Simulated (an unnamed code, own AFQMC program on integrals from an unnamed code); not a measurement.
# CH₄Ge (singlet): AFQMC on the coupled-cluster ladder at distance Ge1–C2 = 3.158 Å, 6-31G, part 2 of 2

unnamed code, Gaussian basis, and an in-house AFQMC program on its integrals; all values are calculated; 6-31G, frozen cores.

### 13 CCSD(T) on UHF

Contents of in.yaml:

```yaml
crystal:
  periodic: [false, false, false]
  atoms:
    - {symbol: Ge, position_ang: [0.000000, -0.033839, 0.546752]}
    - {symbol: C, position_ang: [0.000000, 0.050800, -2.610114]}
    - {symbol: H, position_ang: [0.000000, 1.561254, 0.678756]}
    - {symbol: H, position_ang: [0.000000, -0.942674, -3.058175]}
    - {symbol: H, position_ang: [0.876161, 0.607396, -2.960710]}
    - {symbol: H, position_ang: [-0.876161, 0.607396, -2.960710]}
basis:
  gaussian: {orbitals: 6-31G}
magnetization: {spin_polarized: true, initial_magnetization: 0}
correlation: {method: ccsd_t, electrons: outside_noble_gas, hamiltonian_folder: ham}
```

Run with:

```bash
$ dft run in.yaml --threads 1 --pin off --events-out ev --progress --plain --max-ram 1382MiB
```

Standard output, cut to the lines that bear on the results:

```text
Functional definition: HF
  name "HF"
  cite "Fock, Z. Phys. 61, 126 (1930) doi:10.1007/BF01340294"
  parent pbe
[...]
505 factors; integrals over basis functions are off by at most 5.7e-4 eV
[...]
mean field -57554.52280979 eV, -2115.0897014031 hartree, gradient 2.2e-6 eV, S^2 0.809042; 19 other end points of the search recorded, 0 dependent functions left out
determinant -57554.52280979 eV, -2115.0897014031 hartree, with singles and doubles -57558.75986732 eV, -2115.2454103952 hartree
determinant -57554.44886582 eV, -2115.0869840124 hartree, with singles and doubles -57558.32569385 eV, -2115.2294548147 hartree
determinant -57552.22259908 eV, -2115.0051702188 hartree, with singles and doubles -57556.17656462 eV, -2115.1504757721 hartree
determinant -57552.20954345 eV, -2115.0046904330 hartree, with singles and doubles -57556.54654741 eV, -2115.1640723887 hartree
[...]
determinant -57551.07607179 eV, -2114.9630361180 hartree, with singles and doubles -57554.85949901 eV, -2115.1020745038 hartree
determinant -57554.52280979 eV, -2115.0897014031 hartree, with singles and doubles -57558.84346425 eV, -2115.2484825258 hartree
determinant -57554.44886582 eV, -2115.0869840124 hartree, with singles and doubles -57558.32692451 eV, -2115.2295000405 hartree
determinant -57553.56762019 eV, -2115.0545988326 hartree, with singles and doubles -57558.87873122 eV, -2115.2497785630 hartree
15 core orbitals not correlated: weight in the atoms' cores, before any rotation towards them, 0.999 or more for the frozen orbitals, at most 0.000 for the correlated occupied ones
reference -57554.52280979 eV, -2115.0897014031 hartree; 6, 6 occupied and 25, 25 virtual orbitals, 505 factors
second order -3.10535994 eV of doubles, -0.00000000 eV of singles
cycle   1  -4.32065438 eV  change    8.1e-8 eV  update   1.8e-6
perturbative correction -0.14178502 eV, -0.0052105032 hartree
Total energy: -57558.98524918 eV, -2115.2536930260 hartree
```

Wall time 13 s (1 thread of Intel Xeon Platinum 8259CL at 2.50GHz (Skylake/Cascade Lake), shared host).

From the report: ⟨S²⟩ of the determinant 0.809 (pure singlet: 0.00); correlation -4.4624 eV; T1 0.075; largest double amplitude 0.30. The determinant is far from a pure spin state, so its energy mixes those of several spin states (harmless only where they are near-degenerate, as at dissociation).

This run also writes the integrals to the folder ham.

### 14 CCSDT(Q) on UHF

Edit in.yaml of step 13 so:

```diff
@@ -12,2 +12,2 @@
 magnetization: {spin_polarized: true, initial_magnetization: 0}
-correlation: {method: ccsd_t, electrons: outside_noble_gas, hamiltonian_folder: ham}
+correlation: {method: ccsdt_q, electrons: outside_noble_gas}
```

Same command.

Standard output, cut to the lines that bear on the results:

```text
Functional definition: HF
  name "HF"
  cite "Fock, Z. Phys. 61, 126 (1930) doi:10.1007/BF01340294"
  parent pbe
[...]
851 factors; integrals over basis functions are off by at most 1.2e-7 eV
[...]
mean field -57554.52300227 eV, -2115.0897084765 hartree, gradient 2.7e-6 eV, S^2 0.809054; 19 other end points of the search recorded, 0 dependent functions left out
determinant -57554.52300227 eV, -2115.0897084765 hartree, with singles and doubles -57558.76005987 eV, -2115.2454174712 hartree
determinant -57554.44906893 eV, -2115.0869914765 hartree, with singles and doubles -57558.32594389 eV, -2115.2294640035 hartree
determinant -57552.22277774 eV, -2115.0051767842 hartree, with singles and doubles -57556.17683333 eV, -2115.1504856469 hartree
determinant -57552.20979705 eV, -2115.0046997526 hartree, with singles and doubles -57556.54675131 eV, -2115.1640798819 hartree
[...]
determinant -57554.52300227 eV, -2115.0897084765 hartree, with singles and doubles -57558.84367682 eV, -2115.2484903376 hartree
determinant -57554.44906893 eV, -2115.0869914765 hartree, with singles and doubles -57558.32717697 eV, -2115.2295093184 hartree
determinant -57553.56775525 eV, -2115.0546037962 hartree, with singles and doubles -57558.87893947 eV, -2115.2497862160 hartree
15 core orbitals not correlated: weight in the atoms' cores, before any rotation towards them, 0.999 or more for the frozen orbitals, at most 0.000 for the correlated occupied ones
reference -57554.52300227 eV, -2115.0897084765 hartree; 6, 6 occupied and 25, 25 virtual orbitals, 851 factors
second order -3.10545515 eV of doubles, -0.00000000 eV of singles
cycle   1  -3.68928716 eV  change   -5.8e-1 eV  update   7.9e-2
[...]
cycle  24  -4.53377217 eV  change   -5.0e-7 eV  update   6.1e-7
perturbative correction -0.01815066 eV, -0.0006670245 hartree
Total energy: -57559.07492510 eV, -2115.2569885551 hartree
```

It took 34 s on 1 thread of Intel Xeon Platinum 8259CL at 2.50GHz (Skylake/Cascade Lake), shared host; peak memory 0.34 GiB.

From the report: ⟨S²⟩ of the determinant 0.809 (pure singlet: 0.00); correlation -4.5519 eV; T1 0.097; largest double amplitude 0.42. The determinant is far from a pure spin state, so its energy mixes those of several spin states (harmless only where they are near-degenerate, as at dissociation).

### 15 Phaseless AFQMC, CISD trial on UHF

It reads the integrals that the CCSD(T) run on this determinant wrote.

Run with:

```bash
$ afqmc ham --method phaseless --trial cisd --walkers 60 --populations 1 --least-time 40 --time-step 0.005 --steps-per-block 50 --equilibration-blocks 40 --max-blocks 300 --target-error 0.00084 --factor-cut 1e-05 --start spin_pure --seed 6417 --release-times 0.24,0.51,0.99,1.62,2.4 --release-step 0.03 --release-every 4 --taylor-order 6
```

Standard output:

```text
orbitals 31  electrons 6 6  factors 228 of 505
reference energy -2115.08970140 Eh
CCSD correlation -0.15878139 Eh in 17 cycles, weight of the determinant in the CISD state 0.6954
energy of the start -2115.208762 Eh
 block  time / (1/Eh)  mean weight  energy / Eh
     1     0.250  1.0013  -2115.223864
     2     0.500  1.0003  -2115.239633
     3     0.750  1.0009  -2115.240163
     4     1.000  1.0017  -2115.247896
     5     1.250  0.9998  -2115.251904
     6     1.500  0.9998  -2115.250110
     7     1.750  0.9982  -2115.250952
     8     2.000  1.0004  -2115.247926
     9     2.250  1.0007  -2115.243700
    10     2.500  1.0001  -2115.245577
    11     2.750  1.0004  -2115.247417
    16     4.000  0.9987  -2115.249493
    21     5.250  1.0013  -2115.255580
    26     6.500  0.9974  -2115.259202
    31     7.750  1.0000  -2115.255539
    36     9.000  0.9992  -2115.261589
    41    10.250  1.0000  -2115.257080
    46    11.500  1.0007  -2115.263443
    51    12.750  0.9988  -2115.249225
    56    14.000  1.0007  -2115.252759
    61    15.250  1.0012  -2115.248773
    66    16.500  0.9989  -2115.260608
    71    17.750  1.0005  -2115.252720
    76    19.000  1.0006  -2115.271452
    81    20.250  0.9980  -2115.265431
    86    21.500  1.0000  -2115.250907
    91    22.750  1.0010  -2115.258277
    96    24.000  0.9969  -2115.252425
   101    25.250  1.0029  -2115.266551
   106    26.500  0.9998  -2115.249501
   111    27.750  1.0004  -2115.257004
   116    29.000  0.9996  -2115.255992
   121    30.250  1.0002  -2115.265751
   126    31.500  1.0001  -2115.246651
   131    32.750  1.0028  -2115.254650
   136    34.000  0.9982  -2115.252979
   141    35.250  0.9987  -2115.258914
   146    36.500  0.9988  -2115.249972
   151    37.750  1.0010  -2115.249193
   156    39.000  0.9985  -2115.255646
   161    40.250  0.9997  -2115.252771
   166    41.500  0.9996  -2115.252255
   171    42.750  1.0009  -2115.255619
   176    44.000  0.9998  -2115.258600
   181    45.250  1.0005  -2115.270508
   186    46.500  0.9997  -2115.250611
   191    47.750  1.0000  -2115.251930
   196    49.000  1.0010  -2115.266510
   201    50.250  0.9958  -2115.262607
   206    51.500  1.0000  -2115.256928
   211    52.750  1.0002  -2115.265278
   216    54.000  0.9994  -2115.251906
blocks merged  error / Eh  count
     1  0.000483  180
     2  0.000601  90
     4  0.000723  45
     8  0.000699  22
    16  0.000626  11
released: time / (1/Eh)  energy / Eh  error  mean overlap
  0.24  -2115.256101  0.000856  1.0013
  0.51  -2115.255899  0.000778  1.0135
  0.99  -2115.257152  0.000897  1.0049
  1.62  -2115.257166  0.000925  0.9888
  2.40  -2115.256878  0.001287  0.9739
energy -2115.256865 +/- 0.000723 Eh
```

Hardware: 1 thread of Intel Xeon Platinum 8259CL at 2.50GHz (Skylake/Cascade Lake), shared host.

Energy -57559.0716 ± 0.0197 eV. Caveats: constraint bias not in the error.

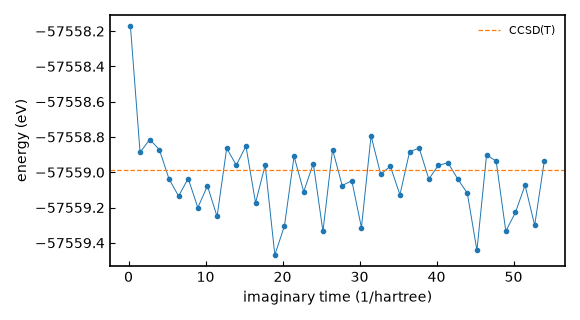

Block energies along the walk.

### 16 Phaseless AFQMC, single-determinant trial on UHF

It reads the integrals that the CCSD(T) run on this determinant wrote.

Run with:

```bash
$ afqmc ham --method phaseless --trial hf --walkers 120 --populations 1 --least-time 40 --time-step 0.005 --steps-per-block 20 --equilibration-blocks 160 --max-blocks 600 --target-error 0.00252 --factor-cut 1e-05 --start spin_pure --seed 7109 --taylor-order 6
```

Standard output:

```text
orbitals 31  electrons 6 6  factors 228 of 505
reference energy -2115.08970140 Eh
CCSD correlation -0.15878139 Eh in 17 cycles, weight of the determinant in the CISD state 0.6954
energy of the start -2115.100120 Eh
 block  time / (1/Eh)  mean weight  energy / Eh
     1     0.100  0.9999  -2115.124595
     2     0.200  1.0001  -2115.143995
     3     0.300  1.0020  -2115.170375
     4     0.400  1.0003  -2115.178249
     5     0.500  1.0013  -2115.195803
     6     0.600  1.0013  -2115.201613
     7     0.700  1.0007  -2115.217456
     8     0.800  1.0005  -2115.222671
     9     0.900  1.0000  -2115.216927
    10     1.000  1.0007  -2115.237517
    15     1.500  1.0014  -2115.252633
    29     2.900  1.0005  -2115.254360
    43     4.300  0.9999  -2115.282567
    57     5.700  0.9984  -2115.226250
    71     7.100  0.9994  -2115.266010
    85     8.500  1.0009  -2115.242429
    99     9.900  0.9997  -2115.258820
   113    11.300  0.9997  -2115.268804
   127    12.700  0.9993  -2115.251312
   141    14.100  0.9989  -2115.266315
   155    15.500  1.0007  -2115.243834
   169    16.900  0.9988  -2115.254286
   183    18.300  0.9996  -2115.249732
   197    19.700  1.0019  -2115.263551
   211    21.100  0.9989  -2115.229003
   225    22.500  1.0001  -2115.248358
   239    23.900  0.9996  -2115.240882
   253    25.300  1.0010  -2115.251285
   267    26.700  0.9982  -2115.247881
   281    28.100  0.9998  -2115.266599
   295    29.500  0.9999  -2115.274382
   309    30.900  0.9977  -2115.242200
   323    32.300  1.0013  -2115.258195
   337    33.700  1.0001  -2115.256884
   351    35.100  1.0006  -2115.277161
   365    36.500  0.9996  -2115.253260
   379    37.900  0.9993  -2115.256668
   393    39.300  1.0001  -2115.299020
   407    40.700  0.9999  -2115.252331
   421    42.100  1.0001  -2115.260259
   435    43.500  0.9996  -2115.252906
   449    44.900  0.9997  -2115.257395
   463    46.300  0.9987  -2115.244992
   477    47.700  0.9985  -2115.221810
   491    49.100  0.9989  -2115.234987
   505    50.500  0.9994  -2115.262230
   519    51.900  0.9998  -2115.242805
   533    53.300  1.0006  -2115.253137
   547    54.700  0.9989  -2115.224517
blocks merged  error / Eh  count
     1  0.000744  400
     2  0.000996  200
     4  0.001310  100
     8  0.001703  50
    16  0.002160  25
    32  0.002855  12
energy -2115.257255 +/- 0.002160 Eh
```

Energy -57559.0822 ± 0.0588 eV. The run doesn't count as converged. Caveats: constraint bias not in the error; error not settled. The error still grows with block length (0.0463 to 0.0777 eV), so the bar may be too small.

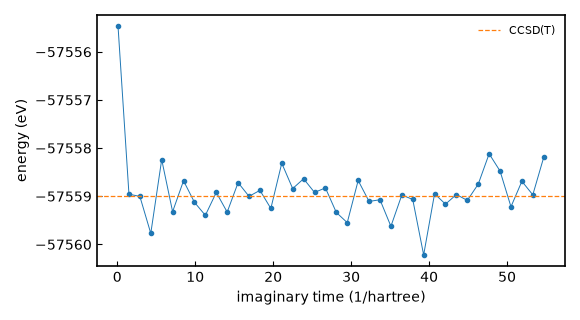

Block energies along the walk.

### 17 All levels side by side

On the RHF determinant, counted from CCSDT(Q) (a yardstick, not exact):

| level | energy (eV) | from CCSDT(Q) (meV) | statistical error (meV) |
| --- | --- | --- | --- |
| HF | -57553.5676 | +5504.6 |  |
| MP2 | -57557.7845 | +1287.8 |  |
| CCSD | -57558.8782 | +194.1 |  |
| CCSD(T) | -57559.0476 | +24.6 |  |
| CCSDT(Q) | -57559.0723 | 0.0 |  |
| Phaseless AFQMC, CISD trial, step 0.005, 60 walkers | -57559.0228 | +49.5 | 19.9 |
| Phaseless AFQMC, single-determinant trial, step 0.005, 120 walkers | -57558.8074 | +264.9 | 68.2 |

On the UHF determinant, counted from CCSDT(Q) (a yardstick, not exact):

| level | energy (eV) | from CCSDT(Q) (meV) | statistical error (meV) |
| --- | --- | --- | --- |
| HF | -57554.5228 | +4552.1 |  |
| MP2 | -57557.6282 | +1446.8 |  |
| CCSD | -57558.8435 | +231.5 |  |
| CCSD(T) | -57558.9852 | +89.7 |  |
| CCSDT(Q) | -57559.0749 | 0.0 |  |
| Phaseless AFQMC, CISD trial, step 0.005, 60 walkers | -57559.0716 | +3.4 | 19.7 |

The functionals' totals stand on their own zeros and serve differences with other points: PBE -57596.653 eV; r2SCAN -57605.385 eV; PBE0 -57598.224 eV; B3LYP -57608.422 eV; wB97M-V -57602.622 eV; B2PLYP -57593.330 eV.

### 18 Summary of results

What follows sums up all 2 parts.

| quantity | value |
| --- | --- |
| CCSD(T) on RHF from CCSDT(Q) | +24.6 meV |
| Phaseless AFQMC, CISD trial on RHF from CCSDT(Q) | +49.5 ± 19.9 meV |
| Phaseless AFQMC, single-determinant trial on RHF from CCSDT(Q) | +264.9 ± 68.2 meV |
| CCSD(T) on UHF from CCSDT(Q) | +89.7 meV |
| Phaseless AFQMC, CISD trial on UHF from CCSDT(Q) | +3.4 ± 19.7 meV |

What this shows: On RHF the phaseless walk with the CISD trial lies +49.5 meV from CCSDT(Q), within three error bars. On UHF the phaseless walk with the CISD trial lies +3.4 meV from CCSDT(Q), within three error bars. Error bars are statistical and leave out the constraint, the time step and what remains of the start.
